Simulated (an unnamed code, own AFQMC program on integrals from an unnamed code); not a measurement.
# AlB (singlet): AFQMC on the coupled-cluster ladder at distance B1–Al2 = 1.685 Å, cc-pVDZ

How near does AFQMC come to the top of the ladder for AlB (singlet)?

Computed with the unnamed code, Gaussian basis, and an in-house AFQMC program on its integrals; all values are calculated. Level: cc-pVDZ, frozen cores.

Plan: Full CI; CCSD(T) on RHF; PBE (unrestricted); Full CI; CCSDT(Q) on RHF; r2SCAN (unrestricted); CCSDTQ on RHF; PBE0 (unrestricted); B3LYP (unrestricted); wB97M-V (unrestricted); B2PLYP (unrestricted); Phaseless AFQMC, CISD trial on RHF; Free-projection AFQMC, CISD trial on RHF; UHF; CCSD(T) on UHF; Full CI in the symmetry of the determinant; CCSDT(Q) on UHF; CCSDTQ on UHF; Phaseless AFQMC, CISD trial on UHF; Free-projection AFQMC, CISD trial on UHF; Phaseless AFQMC, CISD trial on UHF.

7 further runs of the same task are left out: 7 that didn't finish. Runs told in other sessions of the task aren't counted.

## (1) The system

The geometry derives from a PBE0/def2-TZVP stationary point (not a proven minimum). One bond is set to the value named and the two fragments are kept rigid.

2 atoms, charge 0, spin multiplicity 1.

Atoms are counted from 1 here; the program's logs count them from 0.

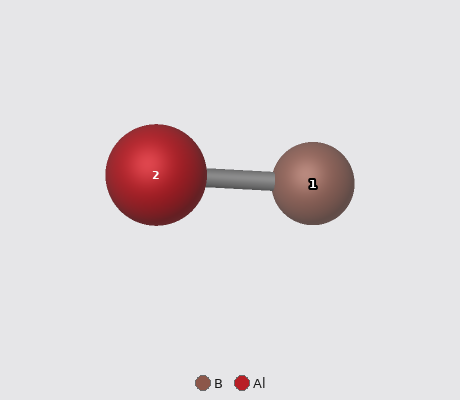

The geometry (boron brown, aluminium red); atoms are numbered from 1 in the order of the file.

## (2) Full CI

in.yaml

```yaml
crystal:
  periodic: [false, false, false]
  atoms:
    - {symbol: B, position_ang: [0.000000, 0.000000, 0.000000]}
    - {symbol: Al, position_ang: [0.000000, 0.000000, 1.685000]}
basis:
  gaussian: {orbitals: cc-pVDZ}
correlation: {method: fci, electrons: outside_noble_gas}
```

On the command line:

```bash
$ dft run in.yaml --threads 1 --pin off --events-out ev --progress --plain --max-ram 24576MiB --backend cuda --devices 0, --max-vram 18GiB
```

Standard output, cut to the lines that bear on the results:

```text
Functional definition: HF
  name "HF"
  cite "Fock, Z. Phys. 61, 126 (1930) doi:10.1007/BF01340294"
  parent pbe
[...]
569 factors; integrals over basis functions are off by at most 1.7e-7 eV
[...]
mean field -7246.93462640 eV, -266.3199353714 hartree, gradient 2.9e-6 eV, S^2 0.000000; 4 other end points of the search recorded, 0 dependent functions left out; unrestricted orbitals would lower it
unrestricted determinant -7248.69215890 eV, -266.3845234995 hartree, S^2 1.8229
6 core orbitals not correlated: weight in the atoms' cores, before any rotation towards them, 1.000 or more for the frozen orbitals, at most 0.000 for the correlated occupied ones
reference -7246.93462640 eV, -266.3199353714 hartree; 3, 3 occupied and 23, 23 virtual orbitals, 569 factors
state -7251.72906269 eV, -266.4961276554 hartree
Total energy: -7251.72906269 eV, -266.4961276554 hartree
```

Wall time 5.5 s (1 × NVIDIA H100 80GB HBM3 with 1 thread of AMD EPYC 7R13 (Zen 3), shared host); peak host memory 0.77 GiB.

From the report: 1,690,944 determinants, symmetry A1.

## (3) CCSD(T) on RHF

Changes to in.yaml since step 2:

```diff
@@ -7,2 +7,3 @@
   gaussian: {orbitals: cc-pVDZ}
-correlation: {method: fci, electrons: outside_noble_gas}
+magnetization: {spin_polarized: false}
+correlation: {method: ccsd_t, electrons: outside_noble_gas, hamiltonian_folder: ham}
```

Launched as before.

Standard output, cut to the lines that bear on the results:

```text
Functional definition: HF
  name "HF"
  cite "Fock, Z. Phys. 61, 126 (1930) doi:10.1007/BF01340294"
  parent pbe
[...]
315 factors; integrals over basis functions are off by at most 1.0e-3 eV
[...]
mean field -7246.93459253 eV, -266.3199341266 hartree, gradient 2.9e-6 eV, S^2 0.000000; 5 other end points of the search recorded, 0 dependent functions left out; unrestricted orbitals would lower it
[...]
reference -7246.93459253 eV, -266.3199341266 hartree; 3, 3 occupied and 23, 23 virtual orbitals, 315 factors
second order -3.22824033 eV of doubles, -0.00000000 eV of singles
cycle   1  -4.26417638 eV  change    2.1e-3 eV  update   5.0e-3
[...]
cycle  11  -4.26828461 eV  change    1.3e-7 eV  update   5.5e-6
perturbative correction -0.29905782 eV, -0.0109901724 hartree
Total energy: -7251.50193496 eV, -266.4877808654 hartree
```

Wall time 3.1 s (1 × NVIDIA H100 80GB HBM3 with 1 thread of AMD EPYC 7R13 (Zen 3), shared host); peak host memory 0.81 GiB.

From the report: correlation -4.5673 eV; T1 0.062; largest double amplitude 0.22.

This run also writes the integrals to the folder ham.

## (4) PBE (unrestricted)

in.yaml

```yaml
crystal:
  periodic: [false, false, false]
  atoms:
    - {symbol: B, position_ang: [0.000000, 0.000000, 0.000000]}
    - {symbol: Al, position_ang: [0.000000, 0.000000, 1.685000]}
basis:
  gaussian: {orbitals: cc-pVDZ}
magnetization: {spin_polarized: true, initial_magnetization: 0}
hamiltonian: {xc: {name: PBE}}
output: {orbitals: {seedname: orbitals}}
```

On the command line:

```bash
$ dft run in.yaml --threads 1 --pin off --events-out ev --progress --plain --max-ram 8192MiB --backend cpu
```

Standard output, cut to the lines that bear on the results:

```text
Functional definition: PBE
  name "PBE"
  cite "Perdew, Burke & Ernzerhof, Phys. Rev. Lett. 77, 3865 (1996) doi:10.1103/PhysRevLett.77.3865"
  parent pbe
[...]
315 factors; integrals over basis functions are off by at most 1.0e-3 eV
[...]
mean field -7261.62468751 eV, -266.8597851601 hartree, gradient 1.1e-6 eV, S^2 1.006808; 15 other end points of the search recorded, 0 dependent functions left out
reference -7261.62471350 eV, -266.8597861151 hartree; 9, 9 occupied and 23, 23 virtual orbitals, 315 factors
Total energy: -7261.62471350 eV, -266.8597861151 hartree
```

Run time: 3.5 s. Hardware: 1 thread of AMD EPYC 7R13 (Zen 3), shared host; peak memory 0.73 GiB.

From the report: ⟨S²⟩ of the determinant 1.007 (pure singlet: 0.00). The determinant of PBE (⟨S²⟩ 1.01) is far from a pure spin state, so its energy mixes those of several spin states; that is harmless only where they are near-degenerate.

## (5) Full CI

in.yaml

```yaml
hamiltonian:
  integrals:
    folder: ../ham
correlation: {method: fci}
```

On the command line:

```bash
$ dft run in.yaml --threads 1 --pin off --events-out ev --progress --plain --max-ram 24576MiB --backend cuda --devices 0, --max-vram 18GiB
```

Standard output:

```text
Functional definition: HF
  name "HF"
  cite "Fock, Z. Phys. 61, 126 (1930) doi:10.1007/BF01340294"
  parent pbe
  exchange = exact_x
  correlation = 0
reference -7246.93459253 eV, -266.3199341266 hartree; 3, 3 occupied and 23, 23 virtual orbitals, 315 factors
state -7251.72902099 eV, -266.4961261229 hartree
Total energy: -7251.72902099 eV, -266.4961261229 hartree
```

Run time: 3.4 s. Hardware: 1 × NVIDIA H100 80GB HBM3 with 1 thread of AMD EPYC 7R13 (Zen 3), shared host; peak host memory 0.73 GiB.

From the report: 1,690,944 determinants.

## (6) CCSDT(Q) on RHF

in.yaml

```yaml
crystal:
  periodic: [false, false, false]
  atoms:
    - {symbol: B, position_ang: [0.000000, 0.000000, 0.000000]}
    - {symbol: Al, position_ang: [0.000000, 0.000000, 1.685000]}
basis:
  gaussian: {orbitals: cc-pVDZ}
magnetization: {spin_polarized: false}
correlation: {method: ccsdt_q, electrons: outside_noble_gas}
```

Launched as before.

Standard output, cut to the lines that bear on the results:

```text
Functional definition: HF
  name "HF"
  cite "Fock, Z. Phys. 61, 126 (1930) doi:10.1007/BF01340294"
  parent pbe
[...]
569 factors; integrals over basis functions are off by at most 1.7e-7 eV
[...]
mean field -7246.93462640 eV, -266.3199353714 hartree, gradient 2.9e-6 eV, S^2 0.000000; 5 other end points of the search recorded, 0 dependent functions left out; unrestricted orbitals would lower it
[...]
reference -7246.93462640 eV, -266.3199353714 hartree; 3, 3 occupied and 23, 23 virtual orbitals, 569 factors
second order -3.22825737 eV of doubles, -0.00000000 eV of singles
cycle   1  -3.75152980 eV  change   -5.2e-1 eV  update   1.3e-1
[...]
cycle  27  -4.68378098 eV  change    5.2e-8 eV  update   1.4e-7
perturbative correction -0.09722009 eV, -0.0035727722 hartree
WARN: these amplitudes may be one of several solutions (largest doubles amplitude 0.60, level shift 0.00 eV)
Total energy: -7251.71562746 eV, -266.4956339198 hartree
```

Wall time 2.6 s (1 × NVIDIA H100 80GB HBM3 with 1 thread of AMD EPYC 7R13 (Zen 3), shared host); peak host memory 0.8 GiB.

From the report: correlation -4.7810 eV; T1 0.066; largest double amplitude 0.60. The report flags that the cluster equations may have other roots.

## (7) r2SCAN (unrestricted)

Changes to in.yaml since step 6:

```diff
@@ -7,3 +7,3 @@
   gaussian: {orbitals: cc-pVDZ}
-magnetization: {spin_polarized: false}
-correlation: {method: ccsdt_q, electrons: outside_noble_gas}
+magnetization: {spin_polarized: true, initial_magnetization: 0}
+hamiltonian: {xc: {name: r2SCAN}}
```

On the command line:

```bash
$ dft run in.yaml --threads 1 --pin off --events-out ev --progress --plain --max-ram 8192MiB --backend cpu
```

Standard output, cut to the lines that bear on the results:

```text
Functional definition: r2SCAN
  name "r2SCAN"
  cite "Furness, Kaplan, Ning, Perdew & Sun, J. Phys. Chem. Lett. 11, 8208 (2020) doi:10.1021/acs.jpclett.0c02405"
  cite "Furness, Kaplan, Ning, Perdew & Sun, J. Phys. Chem. Lett. 11, 9248 (2020) doi:10.1021/acs.jpclett.0c03077"
  parent r2scan
[...]
315 factors; integrals over basis functions are off by at most 1.0e-3 eV
[...]
mean field -7265.21712478 eV, -266.9918047947 hartree, gradient 1.8e-5 eV, S^2 1.409363; 16 other end points of the search recorded, 0 dependent functions left out
reference -7265.21713566 eV, -266.9918051943 hartree; 9, 9 occupied and 23, 23 virtual orbitals, 315 factors
Total energy: -7265.21713566 eV, -266.9918051943 hartree
```

Run time: 8 s. Hardware: 1 thread of AMD EPYC 7R13 (Zen 3), shared host; peak memory 0.73 GiB.

From the report: ⟨S²⟩ of the determinant 1.409 (pure singlet: 0.00). The determinant of r2SCAN (⟨S²⟩ 1.41) is far from a pure spin state, so its energy mixes those of several spin states; that is harmless only where they are near-degenerate.

## (8) CCSDTQ on RHF

Changes to in.yaml since step 7:

```diff
@@ -7,3 +7,3 @@
   gaussian: {orbitals: cc-pVDZ}
-magnetization: {spin_polarized: true, initial_magnetization: 0}
-hamiltonian: {xc: {name: r2SCAN}}
+magnetization: {spin_polarized: false}
+correlation: {method: ccsdtq, electrons: outside_noble_gas}
```

On the command line:

```bash
$ dft run in.yaml --threads 1 --pin off --events-out ev --progress --plain --max-ram 24576MiB --backend cuda --devices 0, --max-vram 18GiB
```

Standard output, cut to the lines that bear on the results:

```text
Functional definition: HF
  name "HF"
  cite "Fock, Z. Phys. 61, 126 (1930) doi:10.1007/BF01340294"
  parent pbe
[...]
569 factors; integrals over basis functions are off by at most 1.7e-7 eV
[...]
mean field -7246.93462640 eV, -266.3199353714 hartree, gradient 2.9e-6 eV, S^2 0.000000; 5 other end points of the search recorded, 0 dependent functions left out; unrestricted orbitals would lower it
[...]
reference -7246.93462640 eV, -266.3199353714 hartree; 3, 3 occupied and 23, 23 virtual orbitals, 569 factors
second order -3.22825737 eV of doubles, -0.00000000 eV of singles
cycle   1  -3.75152980 eV  change   -5.2e-1 eV  update   1.3e-1
[...]
cycle  34  -4.78981239 eV  change   -9.3e-8 eV  update   2.7e-7
WARN: these amplitudes may be one of several solutions (largest doubles amplitude 0.93, level shift 0.00 eV)
Total energy: -7251.72443879 eV, -266.4959577302 hartree
```

Run time: 4.5 s. Hardware: 1 × NVIDIA H100 80GB HBM3 with 1 thread of AMD EPYC 7R13 (Zen 3), shared host; peak host memory 0.81 GiB.

From the report: correlation -4.7898 eV; T1 0.065; largest double amplitude 0.93. The report flags that the cluster equations may have other roots.

## (9) PBE0 (unrestricted)

in.yaml

```yaml
crystal:
  periodic: [false, false, false]
  atoms:
    - {symbol: B, position_ang: [0.000000, 0.000000, 0.000000]}
    - {symbol: Al, position_ang: [0.000000, 0.000000, 1.685000]}
basis:
  gaussian: {orbitals: cc-pVDZ}
magnetization: {spin_polarized: true, initial_magnetization: 0}
hamiltonian: {xc: {name: PBE0}}
output: {orbitals: {seedname: orbitals}}
```

On the command line:

```bash
$ dft run in.yaml --threads 1 --pin off --events-out ev --progress --plain --max-ram 8192MiB --backend cpu
```

Standard output, cut to the lines that bear on the results:

```text
Functional definition: PBE0
  name "PBE0"
  cite "Adamo & Barone, J. Chem. Phys. 110, 6158 (1999) doi:10.1063/1.478522"
  cite "Perdew, Burke & Ernzerhof, Phys. Rev. Lett. 77, 3865 (1996) doi:10.1103/PhysRevLett.77.3865"
  parent pbe
[...]
315 factors; integrals over basis functions are off by at most 1.0e-3 eV
[...]
mean field -7262.23788180 eV, -266.8823196345 hartree, gradient 4.6e-5 eV, S^2 1.291666; 11 other end points of the search recorded, 0 dependent functions left out
reference -7262.23790166 eV, -266.8823203643 hartree; 9, 9 occupied and 23, 23 virtual orbitals, 315 factors
Total energy: -7262.23790166 eV, -266.8823203643 hartree
```

It took 2.3 s on 1 thread of AMD EPYC 7R13 (Zen 3), shared host; peak memory 0.73 GiB.

From the report: ⟨S²⟩ of the determinant 1.292 (pure singlet: 0.00). The determinant of PBE0 (⟨S²⟩ 1.29) is far from a pure spin state, so its energy mixes those of several spin states; that is harmless only where they are near-degenerate.

## (10) B3LYP (unrestricted)

Changes to in.yaml since step 9:

```diff
@@ -8,3 +8,2 @@
 magnetization: {spin_polarized: true, initial_magnetization: 0}
-hamiltonian: {xc: {name: PBE0}}
-output: {orbitals: {seedname: orbitals}}
+hamiltonian: {xc: {name: B3LYP}}
```

Same command.

Standard output, cut to the lines that bear on the results:

```text
Functional definition: B3LYP
  name "B3LYP"
  cite "Stephens, Devlin, Chabalowski & Frisch, J. Phys. Chem. 98, 11623 (1994) doi:10.1021/j100096a001"
  cite "Becke, Phys. Rev. A 38, 3098 (1988) doi:10.1103/PhysRevA.38.3098"
  cite "Lee, Yang & Parr, Phys. Rev. B 37, 785 (1988) doi:10.1103/PhysRevB.37.785"
  cite "Vosko, Wilk & Nusair, Can. J. Phys. 58, 1200 (1980) doi:10.1139/p80-159"
[...]
315 factors; integrals over basis functions are off by at most 1.0e-3 eV
[...]
mean field -7266.96694499 eV, -267.0561095014 hartree, gradient 9.7e-7 eV, S^2 1.042910; 9 other end points of the search recorded, 0 dependent functions left out
reference -7266.96711047 eV, -267.0561155827 hartree; 9, 9 occupied and 23, 23 virtual orbitals, 315 factors
Total energy: -7266.96711047 eV, -267.0561155827 hartree
```

It took 3.1 s on 1 thread of AMD EPYC 7R13 (Zen 3), shared host; peak memory 0.75 GiB.

From the report: ⟨S²⟩ of the determinant 1.043 (pure singlet: 0.00). The determinant of B3LYP (⟨S²⟩ 1.04) is far from a pure spin state, so its energy mixes those of several spin states; that is harmless only where they are near-degenerate.

## (11) wB97M-V (unrestricted)

Changes to in.yaml since step 10:

```diff
@@ -8,2 +8,3 @@
 magnetization: {spin_polarized: true, initial_magnetization: 0}
-hamiltonian: {xc: {name: B3LYP}}
+hamiltonian: {xc: {name: wB97M-V}}
+output: {orbitals: {seedname: orbitals}}
```

The command is unchanged.

Standard output, cut to the lines that bear on the results:

```text
Functional definition: wB97M-V
  name "wB97M-V"
  cite "Mardirossian & Head-Gordon, J. Chem. Phys. 144, 214110 (2016) doi:10.1063/1.4952647"
  cite "Becke, J. Chem. Phys. 107, 8554 (1997) doi:10.1063/1.475007"
  cite "Vydrov & Van Voorhis, J. Chem. Phys. 133, 244103 (2010) doi:10.1063/1.3521275"
  # Of w^i u^j: cxij and so on, Table III.
[...]
  gx(w, u) = 1 - cx + cx01*u + cx10*w
[...]
315 factors; integrals over basis functions are off by at most 1.0e-3 eV
111 factors; integrals over basis functions are off by at most 9.8e-6 eV
[...]
mean field -7265.29325785 eV, -266.9946026335 hartree, gradient 5.9e-6 eV, S^2 1.001214; 7 other end points of the search recorded, 0 dependent functions left out
reference -7265.29328749 eV, -266.9946037226 hartree; 9, 9 occupied and 23, 23 virtual orbitals, 315 factors
Total energy: -7265.29328749 eV, -266.9946037226 hartree
```

It took 8 s on 1 thread of AMD EPYC 7R13 (Zen 3), shared host; peak memory 1.5 GiB.

From the report: ⟨S²⟩ of the determinant 1.001 (pure singlet: 0.00). The determinant of wB97M-V (⟨S²⟩ 1.00) is far from a pure spin state, so its energy mixes those of several spin states; that is harmless only where they are near-degenerate.

## (12) B2PLYP (unrestricted)

Changes to in.yaml since step 11:

```diff
@@ -8,3 +8,3 @@
 magnetization: {spin_polarized: true, initial_magnetization: 0}
-hamiltonian: {xc: {name: wB97M-V}}
-output: {orbitals: {seedname: orbitals}}
+hamiltonian: {xc: {name: B2PLYP}}
+correlation: {electrons: outside_noble_gas}
```

Launched as before.

Standard output, cut to the lines that bear on the results:

```text
Functional definition: B2PLYP
  name "B2PLYP"
  cite "Grimme, J. Chem. Phys. 124, 034108 (2006) doi:10.1063/1.2148954"
  cite "Becke, Phys. Rev. A 38, 3098 (1988) doi:10.1103/PhysRevA.38.3098"
  cite "Lee, Yang & Parr, Phys. Rev. B 37, 785 (1988) doi:10.1103/PhysRevB.37.785"
[...]
315 factors; integrals over basis functions are off by at most 1.0e-3 eV
[...]
mean field -7261.26249686 eV, -266.8464748992 hartree, gradient 2.1e-6 eV, S^2 1.472236; 15 other end points of the search recorded, 0 dependent functions left out
6 core orbitals not correlated: weight in the atoms' cores, before any rotation towards them, 1.000 or more for the frozen orbitals, at most 0.000 for the correlated occupied ones
reference -7261.26260228 eV, -266.8464787733 hartree; 3, 3 occupied and 23, 23 virtual orbitals, 315 factors
second order -3.21489551 eV of doubles, -0.00000000 eV of singles
Total energy: -7262.13062407 eV, -266.8783779857 hartree
```

It took 2.7 s on 1 thread of AMD EPYC 7R13 (Zen 3), shared host; peak memory 1.5 GiB.

From the report: ⟨S²⟩ of the determinant 1.472 (pure singlet: 0.00). The determinant of B2PLYP (⟨S²⟩ 1.47) is far from a pure spin state, so its energy mixes those of several spin states; that is harmless only where they are near-degenerate.

## (13) Phaseless AFQMC, CISD trial on RHF

It reads the integrals that the CCSD(T) run on this determinant wrote.

On the command line:

```bash
$ afqmc ham --method phaseless --trial cisd --walkers 4000 --populations 20 --least-time 60 --time-step 0.005 --steps-per-block 50 --equilibration-blocks 28 --max-blocks 4000 --target-error 0.00015 --factor-cut 1e-05 --seed 7089 --release-times 0.24,0.51,0.99,1.62,2.4 --release-step 0.03 --release-every 3 --taylor-order 6
```

Standard output:

```text
orbitals 26  electrons 3 3  factors 184 of 315
reference energy -266.31993413 Eh
CCSD correlation -0.15685636 Eh in 16 cycles, weight of the determinant in the CISD state 0.7770
energy of the start -266.476780 Eh
 block  time / (1/Eh)  mean weight  energy / Eh
     1     0.250  1.0000  -266.475487
     2     0.500  1.0000  -266.475785
     3     0.750  1.0000  -266.476912
     4     1.000  0.9999  -266.477942
     5     1.250  0.9999  -266.479234
     6     1.500  0.9998  -266.480296
     7     1.750  1.0000  -266.480993
     8     2.000  1.0001  -266.481880
     9     2.250  0.9998  -266.482596
    10     2.500  1.0000  -266.483015
    13     3.250  0.9999  -266.484444
    17     4.250  0.9999  -266.485249
    21     5.250  1.0000  -266.485823
    25     6.250  1.0002  -266.486487
    29     7.250  1.0001  -266.485341
    33     8.250  0.9997  -266.485743
    37     9.250  1.0000  -266.486513
    41    10.250  1.0000  -266.487897
    45    11.250  1.0001  -266.489328
    49    12.250  0.9999  -266.487722
    53    13.250  1.0002  -266.488392
    57    14.250  1.0001  -266.489752
    61    15.250  1.0003  -266.488411
    65    16.250  0.9999  -266.487164
    69    17.250  0.9998  -266.487548
    73    18.250  1.0001  -266.488191
    77    19.250  1.0001  -266.487324
    81    20.250  0.9998  -266.486618
    85    21.250  1.0001  -266.487917
    89    22.250  0.9999  -266.488342
    93    23.250  1.0004  -266.485608
    97    24.250  0.9998  -266.489100
   101    25.250  0.9998  -266.489514
   105    26.250  0.9999  -266.488142
   109    27.250  1.0001  -266.488178
   113    28.250  1.0003  -266.488762
   117    29.250  1.0000  -266.488680
   121    30.250  1.0000  -266.489169
   125    31.250  0.9993  -266.488559
   129    32.250  0.9996  -266.487990
   133    33.250  1.0002  -266.487060
   137    34.250  1.0000  -266.487283
   141    35.250  0.9999  -266.488538
   145    36.250  1.0001  -266.489003
   149    37.250  1.0000  -266.489023
   153    38.250  0.9998  -266.487534
   157    39.250  1.0002  -266.488694
   161    40.250  0.9997  -266.487987
   165    41.250  1.0002  -266.488609
   169    42.250  0.9999  -266.487647
   173    43.250  1.0002  -266.487258
   177    44.250  1.0002  -266.488429
   181    45.250  0.9999  -266.488690
   185    46.250  1.0000  -266.487402
error from the spread of 20 populations
released: time / (1/Eh)  energy / Eh  error  mean overlap
  0.24  -266.488391  0.000139  1.0001
  0.51  -266.488865  0.000133  1.0002
  0.99  -266.489568  0.000135  1.0005
  1.62  -266.490151  0.000161  1.0013
  2.40  -266.490762  0.000188  1.0026
energy -266.487941 +/- 0.000148 Eh
```

Hardware: 1 × NVIDIA H100 80GB HBM3 with 2 threads of AMD EPYC 7R13 (Zen 3), shared host.

Energy -7251.5063 ± 0.0040 eV. Caveats: constraint bias not in the error.

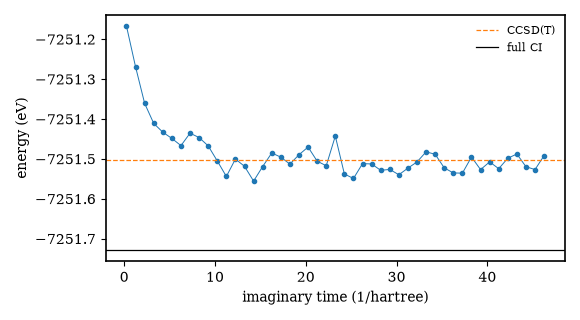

Block energies along the walk.

(Continued in part 2 of 2.)
